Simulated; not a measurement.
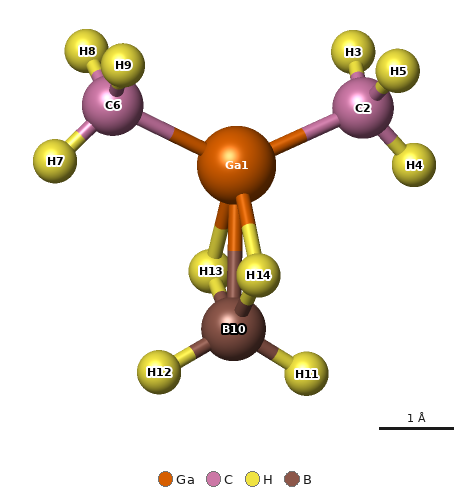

**Figure 1.** The structure (ball-and-stick view, seen at a tilt; atoms are numbered from 1 in the order of the input). Sticks mark near contacts. Bond lengths as drawn: B–Ga 2.22 Å, B–H 1.21 to 1.29 Å, C–Ga 1.95 Å, C–H 1.10 Å and Ga–H 1.80 Å.

# C2H10BGa: single-point calculation

System: C2H10BGa (GaMe2(k2-BH4)).
Method: RKS PBE-D4/def2-SVP.

The geometry comes from this level: r2SCAN-D4/def2-SVP.

### The input
```yaml
crystal:
  periodic: [false, false, false]
  atoms:
    - {symbol: Ga, position_ang: [0.157159, -0.146054, 0.110831]}
    - {symbol: C, position_ang: [-0.344744, -0.614488, 1.940343]}
    - {symbol: H, position_ang: [-0.302070, -1.704141, 2.095465]}
    - {symbol: H, position_ang: [-1.360947, -0.263756, 2.173505]}
    - {symbol: H, position_ang: [0.353364, -0.154018, 2.658428]}
    - {symbol: C, position_ang: [1.725456, -0.598134, -0.963618]}
    - {symbol: H, position_ang: [1.626858, -0.212074, -1.988908]}
    - {symbol: H, position_ang: [1.868784, -1.689386, -1.009727]}
    - {symbol: H, position_ang: [2.635973, -0.167275, -0.516384]}
    - {symbol: B, position_ang: [-1.312804, 1.145376, -0.928717]}
    - {symbol: H, position_ang: [-2.320986, 1.487169, -0.354080]}
    - {symbol: H, position_ang: [-1.099224, 1.503362, -2.064367]}
    - {symbol: H, position_ang: [-1.306629, -0.143414, -0.936819]}
    - {symbol: H, position_ang: [-0.320169, 1.556832, -0.215952]}
basis:
  gaussian: {orbitals: def2-SVP, initial_orbitals: start.molden}
hamiltonian: {xc: pbe, dispersion: d4}
scf: {omitted_lower_state_checks: [starts]}
output: {orbitals: {seedname: orbitals}}
```

Hardware: 2 CPU threads, shared host.

Launch command:
```bash
dft run in.yaml --threads 2 --pin off --events-out ev --progress --plain --max-ram 32768MiB --backend cpu
```

### Output
```
Functional definition: PBE
  name "PBE"
  cite "Perdew, Burke & Ernzerhof, Phys. Rev. Lett. 77, 3865 (1996) doi:10.1103/PhysRevLett.77.3865"
  parent pbe
  parameter kappa = 0.804
  parameter beta = 0.06672455060314922
  exchange = pbe_x(kappa = kappa, mu = beta*pi^2/3)
  correlation = pbe_c(beta = beta)
these checks for a lower state are left out or cut short: starts
1405 factors; their error is unknown
mean field evaluation 1: about -55269.8215 eV, gradient 7.8e0 eV
mean field evaluation 2: about -55269.9841 eV, gradient 1.3e-1 eV
mean field evaluation 4: about -55269.9402 eV, gradient 1.3e-4 eV
mean field -55269.94020820 eV, -2031.1328393402 hartree, gradient 1.6e-5 eV, S^2 0.000000; 0 other end points of the search recorded, 0 dependent functions left out
reference -55269.94025053 eV, -2031.1328408959 hartree; 29, 29 occupied and 95, 95 virtual orbitals, 1405 factors
Total energy: -55270.19297652 eV, -2031.1421284048 hartree
Checks for a lower state left out: starts
```

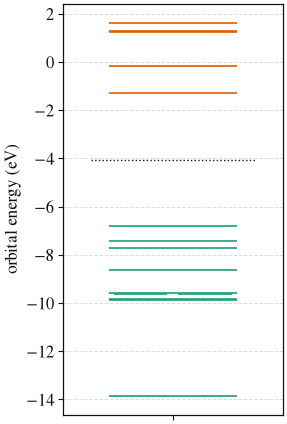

**Figure 2.** Orbital energies near the frontier; the dotted line parts filled from empty levels, and levels within 0.02 eV of each other stand side by side. Highest filled −6.82 eV, lowest empty −1.31 eV, 5.51 eV apart.

### Key numbers

```csv
quantity,value
outcome,converged
total energy,−55270.1930 eV
mean-field energy,−55269.9403 eV
dispersion energy,−0.2527 eV
SCF solution under orbital rotations,stable
HOMO,−6.82 eV
LUMO,−1.31 eV
wall time,2 s (CPU time 3 s)
peak memory,0.4 GiB
```

Hardware: 2 threads of AMD EPYC 7R13. The machine was shared, and the program was a development build.
